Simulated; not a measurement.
# Charge state 0 of H_i (antibonding, by C) in SiC (F-43m), part 2 of 2

Aim: the structure, spin and electronic states of H_i (antibonding, by C) in SiC (F-43m) with charge 0. The model is a cell of 54 host atoms with 1 H put in.

Plane-wave PAW DFT, r2SCAN; relaxation and single points of a defect supercell.

So far: Set-up; Relaxation, r2SCAN.

## (2) Relaxation, r2SCAN (continued)

Level of this step: plane-wave PAW DFT, r2SCAN; relaxation of all atoms of a defect supercell; PAW set soft_1.

Step by step:

```
step  energy less that of the first step (eV)  largest force component (eV/Å)
   1                                   0.0000                          4.5027
   2                                  -2.1900                          2.0278
   3                                  -2.7626                          0.7990
   4                                  -2.8133                          0.1535
   5                                  -2.8171                          0.0254
   6                                  -2.8175                          0.0246
   7                                  -2.8183                          0.0432
   8                                  -2.8184                          0.1090
   9                                  -2.8197                          0.0756
  10                                  -2.8212                          0.0381
  11                                  -2.8221                          0.1166
  12                                  -2.8254                          0.0496
  13                                  -2.8260                          0.0507
  14                                  -2.8264                          0.0177
  15                                  -2.8264                          0.0177
```

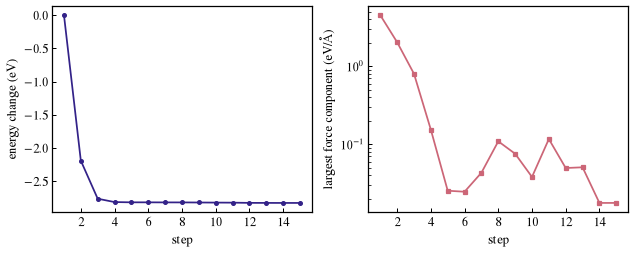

Energy and largest force along the relaxation.

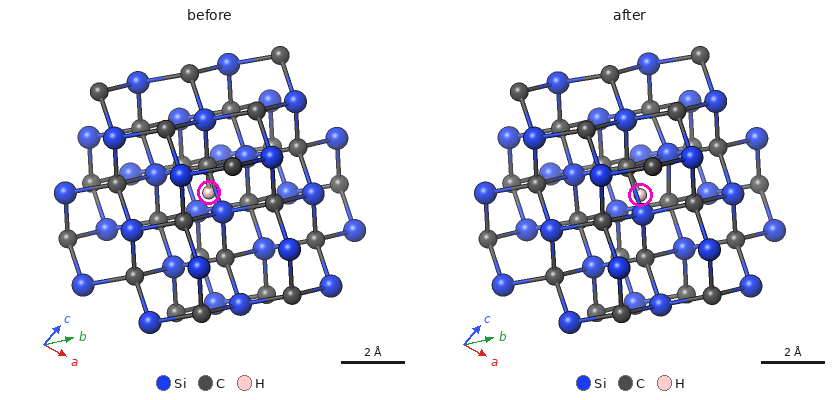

Before and after: the atoms that start within 5 Å of the centre. H55, which moves most, is ringed if it is among them.

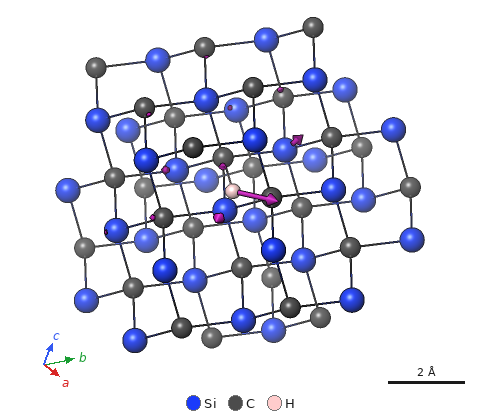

Displacements in the relaxation from the typed sites near the centre, exaggerated, the mean shift taken out; the longest in the cell stands for 0.37 Å.

The atoms that moved most (Å, from the sites as typed, ahead of the random displacement, the mean shift of all atoms taken out):

```
atom      dx      dy      dz  length
 H55   0.128   0.121   0.322   0.367
Si33   0.105  -0.067   0.018   0.126
Si45  -0.067   0.103   0.017   0.125
Si27  -0.033  -0.032  -0.054   0.071
 C28  -0.042  -0.040   0.017   0.060
 C40  -0.023   0.019  -0.033   0.044
 C16   0.019  -0.023  -0.033   0.044
 C24  -0.009  -0.017   0.016   0.025
```

The largest force component ends at 0.0177 eV/Å, within the tolerance of 0.02 eV/Å. The energy fell by 2.83 eV, counted from the randomly displaced start.

Neighbours of H55 at the end:

```
atom  distance (Å)
 C28         1.119
Si33         1.771
Si45         1.777
 C32         2.059
 C44         2.066
Si27         2.216
Si49         2.365
 C26         2.483
```

## (3) Levels and charges at this geometry

This run also reports how far each state near the gap is spread, and the spin density at the nuclei.

Contents of q0_M1.point/input.yaml:

```yaml
crystal:
  checkpoint: "../q0_M1.relax.run"
  host: checkpoint
basis:
  ecutwfc: 500
  xc_grid: 2
hamiltonian:
  xc: r2scan
  pseudopotentials: { kind: paw, paw: { folder: soft_1 } }
kpoints:
  mp_grid: { grid: [2, 2, 2], shift: [0.5, 0.5, 0.5] }
magnetization:
  spin_polarized: true
  initial_magnetization: 1
  spin_locking: { lock_magnetization: hard }
scf:
  occupations: { method: fixed }
  max_iter: 60
output:
  forces: true
  eigenvalues: true
  charged_corrections:
    epsilon: 7.06
    static_epsilon: 10.43
    defect_position: [0.465221, 0.465221, 0.271005]
  eigenstates: { localisation: true }
  populations: true
  efg: {}
checkpoint:
  read: "../q0_M1.relax.run"
  write: "../q0_M1.point.run"
  compress: false
  write_wavefunctions: false
  write_every: 100000
```

On the command line:

```bash
dft run input.yaml --threads 4 --pin off --max-ram 7536MiB --backend cpu --events-out ev --progress --plain --runs-dir out
```

Numbers of over 12 decimals in the logs are rounded to 6 here.

The log of the run:

```text
[...]
crystal.checkpoint: the structure is that of <dir>, a `relax` run, at its step 15: its result, under r2scan at a charge of 0 e; 55 atoms read, 0 with a starting moment; crystal.structure_sha256 for this input is
[...]
Crystal: 55 atoms, lattice volume = 509.401 Å³
Basis set: ecut = 500 eV, 12939 PW (Γ), exchange–correlation on 144×144×144 points (8 copies of the dense FFT grid, shifted against one another)
Bands: 164, of which v1, the nominal top of the filled ones, is band 109 counted from 1 (108 counted from 0)
Symmetry: 1 space group operations
[...]
k-points: 4 of 8 (time reversal used)
[...]
Stability of the state it starts from, as read at its close in the collinear treatment: not read, because the mixer in use, unlike msr1, does not test its closes by its own steps (another_mixer); its run was given moments
Starting moments: Σ|m| = 1 μB on 55 of 55 sites; this step starts from the density that it was given
[...]
SCF iter   1: F=—  HF=-24074.999958 eV  |F-HF|=—  |Δ(HF+E_count)|=         —  Δρ=8.09e-7 (↑8.07e-7 ↓8.09e-7)  dr2=7.48e-9  dr2_τ=8.24e-11  dr2_m=1.38e-12  M=1.000 μB ∫|m|=1.030 μB  β_m=1.20  ethr=1.10e-11  ⟨swp⟩=3.5  Hψ=3063  notcnv=0
[...]
SCF iter   2: F=-24074.999958 eV  HF=-24074.999958 eV  |F-HF|=3.50e-9  |Δ(HF+E_count)|=   2.69e-9  Δρ=6.14e-7 (↑6.14e-7 ↓6.12e-7)  dr2=4.35e-9  dr2_τ=4.60e-11  dr2_m=9.02e-14  M=1.000 μB ∫|m|=1.030 μB  ethr=3.45e-12  ⟨swp⟩=2.0  Hψ=2178  notcnv=0
SCF 1 converged in 2 iterations: F = -24074.999958 eV  dr2 = 4.35e-9
[...]
this state was not tested for a lower state beside it, because the mixer in use, unlike msr1, does not test its closes by its own steps (another_mixer; see scf.mixing.algorithm and scf.lower_state_search)
SCF converged after 2 iterations
Magnetization: 1.0000 μB (109.0000 up, 108.0000 down)
Absolute magnetization: 1.0339 μB (∫|ρ↑−ρ↓|, with the PAW one-centre terms)
[...]
Per-site moments (μB) at R_I (Å): [(0.00349728, 0.753994), (1.6002891372275853e-5, 0.753602), (0.00466147, 0.752707), [... 52 left out ...]
Free energy (F): -24074.999958 eV
[...]
Internal energy: -24074.999958 eV  (E = F + TS)
E sigma→0 (E₀):  -24074.999958 eV
Fermi energy:    12.974370 (↑ 13.223536, ↓ 10.481089) eV
[...]
--- Forces (eV/Å), atoms counted from 1 ---
  atom   1  Si    -0.00023670     0.00481957    -0.00889324
  atom   2  C     -0.00004719     0.00421184    -0.00394665
  [... 23 atoms left out ...]
  atom  26  C     -0.00839499    -0.00358007    -0.00114637
  atom  27  Si     0.01268617     0.01611270     0.00529270
  atom  28  C      0.00600172    -0.01773297    -0.01298714
  [... 2 atoms left out ...]
  atom  31  Si    -0.00327564    -0.00261152     0.00592064
  atom  32  C      0.00887582    -0.00018062    -0.00171671
  atom  33  Si    -0.01106183     0.00784728     0.00258214
  [... 10 atoms left out ...]
  atom  44  C      0.00343819    -0.00154844    -0.00027909
  atom  45  Si     0.00911554     0.00624302     0.00816602
  [... 3 atoms left out ...]
  atom  49  Si    -0.00060589     0.00924644    -0.00974670
  [... 5 atoms left out ...]
  atom  55  H     -0.00241038     0.00817240     0.00325364
  max |Σ_I F_I| component: 5.68e-3 eV/Å
--- PAW observables at the nuclei: V_zz in 10²¹ V/m², potentials from the cell's mean, atoms counted from 1 ---
  [... 50 lines on atoms farther from the defect left out ...]
  atom  26  C  V_zz =    -0.088339   η = 0.1949   by run symmetry: allowed
            electrostatic potential = -420.500153 V   contact ρ = 865.537483 e/Å³   contact ρ_s (e/Å³): all electrons +0.201490, valence +0.189527
  atom  27  Si V_zz =    +2.374314   η = 0.1406   by run symmetry: allowed
[...]
atom  28  C  V_zz =    +2.053628   η = 0.3914   by run symmetry: allowed
[...]
atom  31  Si V_zz =    +0.454119   η = 0.7203   by run symmetry: allowed
[...]
atom  32  C  V_zz =    -0.222014   η = 0.5369   by run symmetry: allowed
[...]
atom  33  Si V_zz =    +5.426552   η = 0.3803   by run symmetry: allowed
[...]
atom  44  C  V_zz =    -0.216067   η = 0.4909   by run symmetry: allowed
[...]
atom  45  Si V_zz =    +5.316668   η = 0.3794   by run symmetry: allowed
[...]
atom  49  Si V_zz =    -0.649204   η = 0.8779   by run symmetry: allowed
[...]
atom  55  H  V_zz =    +1.867985   η = 0.3123   by run symmetry: allowed
[...]
--- Band table (eV; the first three rows and the last of 8) ---
[...]
[... further k-points left out ...]
--- Löwdin populations: 55 sites ---
  site symbol       q [e]    m [muB]
     0     Si      2.8935     0.0207
     1      C      5.0276     0.0032
  [... 23 atoms left out ...]
    25      C      5.0364     0.0138
    26     Si      2.8955     0.0303
    27      C      4.9730     0.0088
  [... 2 atoms left out ...]
    30     Si      2.9029     0.0218
    31      C      5.0318     0.0094
    32     Si      2.8662     0.0339
  [... 10 atoms left out ...]
    43      C      5.0319     0.0093
    44     Si      2.8667     0.0337
  [... 3 atoms left out ...]
    48     Si      2.9106     0.0240
  [... 5 atoms left out ...]
    54      H      0.7298     0.0197
  spilling = 0.011123 (of n_electrons = 217.000000)
```

Wall time 50 s (4 threads of Arm Neoverse V1, shared host); peak memory 2.6 GiB.

From eigenstates.tsv, first k-point; energies on the run's zero. The participation number counts the atoms that a state is spread over, of 55; bands count from 0.

```
spin  band  energy (eV)  occupation  participation  largest share on  share
down   102        9.719        1.00           38.6                C8   0.04
down   103        9.819        1.00           39.6                C2   0.04
down   104        9.899        1.00           40.6               C50   0.04
down   105        9.937        1.00           42.7                C2   0.03
down   106       10.437        1.00           37.5                C6   0.04
down   107       10.481        1.00           40.1               C14   0.04
down   108       13.376        0.00           44.7               H55   0.05
down   109       13.442        0.00           50.4              Si33   0.03
down   110       13.501        0.00           50.9               Si3   0.03
down   111       14.069        0.00           45.1               H55   0.05
down   112       14.274        0.00           51.0              Si33   0.03
  up   103        9.799        1.00           39.5                C2   0.04
  up   104        9.890        1.00           40.6               C50   0.04
  up   105        9.929        1.00           42.7                C2   0.04
  up   106       10.425        1.00           37.4                C6   0.04
  up   107       10.472        1.00           40.1               C14   0.04
  up   108       13.223        1.00           42.6               H55   0.06
  up   109       13.340        0.00           50.1              Si33   0.03
  up   110       13.403        0.00           50.9               Si3   0.03
  up   111       13.951        0.00           45.0               H55   0.05
  up   112       14.185        0.00           50.8              Si33   0.03
  up   113       14.219        0.00           50.9              Si33   0.03
```

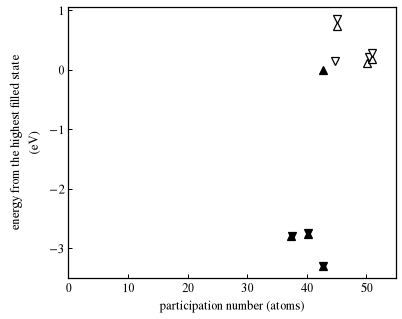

States next to the filling edge at the first k-point: energy against spread. Filled marks are occupied, open marks empty; triangles up and down are the spins.

Löwdin populations of the atoms near the centre, and their excess over far atoms of the same element, which can also hold differences between inequivalent host sites (the log counts sites from 0):

```
atom  distance from the centre (Å)  electrons  excess
 H55                          0.37      0.730       -
 C28                          1.01      4.973  -0.057
Si27                          1.85      2.896   0.002
Si33                          1.90      2.866  -0.027
Si45                          1.91      2.867  -0.027
 C32                          2.21      5.032   0.001
 C44                          2.21      5.032   0.001
 C26                          2.21      5.036   0.006
```

The atoms' spheres hold 0.17 of the 1 μB, none over 0.01 μB.

Contact couplings A = (2/3) μ0 ge μB gN μN ρs / (2S h), for each element's most abundant magnetic isotope:

```
atom  isotope  distance from the centre (Å)  contact spin density (e/Å³)  A (MHz)
 C26      13C                          2.21                        0.201     33.6
Si29     29Si                          2.90                        0.253    -33.3
 H55       1H                          0.37                       0.0497     32.9
 C16      13C                          3.20                        0.192     31.9
 C40      13C                          3.21                        0.191     31.8
 C32      13C                          2.21                        0.172     28.6
 C44      13C                          2.21                        0.170     28.3
 C28      13C                          1.01                        0.158     26.3
  C4      13C                          5.28                        0.151     25.2
 C52      13C                          5.27                        0.143     23.9
```

From the caveats of place-levels on the r2SCAN run of this state at a 2×2×2 shifted mesh, each cut to its opening words:

- charge 0 (1 μB): a band-filling correction moves a carrier to the host's band edge, which changes its energy by -0.284 eV
- charge 0 (1 μB): its alignment with the host at atomic sites is doubtful: the mean over the far sites moves by -0.0608 eV from their farther parts to their nearer, more than [...]
- charge 0 (1 μB): flagged: stability check not made

## (4) Summary of results

| Item | Value |
| --- | --- |
| charge | 0 |
| total moment | 1.00 μB, locked in the input |
| energy gained in the first finished relaxation of this state as set up | 2.83 eV, from the start as set up |
| largest displacement from the places given at the start | 0.37 Å |
| neighbours of H55 | C 1.12, Si 1.77, Si 1.78, C 2.06, C 2.07, Si 2.22 Å |
| states at the filling edge | highest filled above lowest empty |

At charge 0 the cell relaxes by 2.83 eV from its start (a figure that depends in part on that start) in its first finished relaxation; after the last one (r2SCAN) atoms stand up to 0.37 Å from the places given at the start. place-levels (r2SCAN) holds charge 0 at 1 μB, and puts (+1/0) at 1.73 eV (with band filling) (no change of the lowest state) and (0/−1) at 0.93 eV (with band filling) (no change of the lowest state) above the valence top, with a gap of 1.64 eV. The energy fell by 2.826 eV from the randomly displaced start; against the sites as typed, H55 ends farthest off, by 0.37 Å, once the mean shift is taken out. Under r2SCAN at a 2×2×2 shifted mesh, the highest filled level lies above the lowest empty one, over k-points or spin channels, which fixed occupations don't describe. Under r2SCAN at a 2×2×2 shifted mesh, the place-levels run that reads this state adds a band-filling term of -0.28 eV, which it does where it finds carriers beyond a band edge of the host. Under r2SCAN the spin or a carrier reads as spread out; as far as it is, those hyperfine couplings shrink as the cell grows and aren't those of a centre alone. Limits: the images are only 9.0 Å apart; r2SCAN makes the gap too small and tends to spread out bound carriers.

[Logs are printed without paths, hosts, clocks, repeated set-up lines and the standing remarks that a program may print on its own settings, such as how far it seeks lower states.]

[Hosts, paths, dates, database ids (printed as entryN), source tags and the programs' standing remarks are cut or masked in the printed files.]

[A defect's name tells the site on which it was built; relaxed atoms can leave that site.]

[For some hosts the program warned that the k-mesh of the response run may be too coarse for force constants and the static dielectric constant; such warnings are not shown here.]
